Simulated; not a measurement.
# Which axis? Three views of Ba₄Al₅

Ba₄Al₅, hexagonal, space group P6₃/mmc (No. 194), with a = 5.996 Å and c = 17.647 Å. Cell and atoms were relaxed with PBEsol.

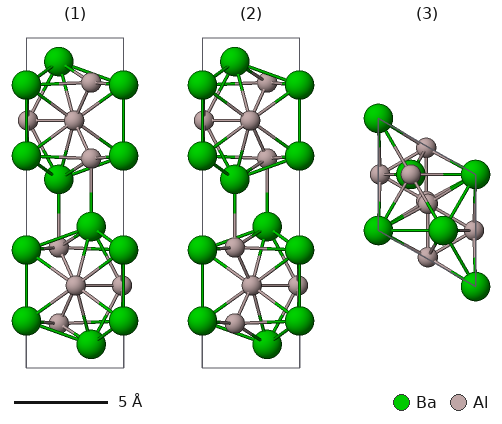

**Which panel looks down c?** Panel (3). Down c the outline of a hexagonal cell is a rhombus with angles of 60° and 120°, 6.00 Å on a side. The other two show rectangles of 5.19 by 17.65 Å, since a and b make an angle of 120° and so one of them is seen foreshortened.

Atoms that lie behind one another merge in such a view: the 30 balls drawn show at 20 places down a, 20 places down b and 12 places down c.

The run says nothing on whether this crystal structure is the stable one.

The run (cell relaxation, PBEsol, Ba4Al5, 18 atoms, k-mesh 7×7×3, cutoff 420 eV) took 3.8 min on 1 thread of Arm Neoverse V2, shared host.
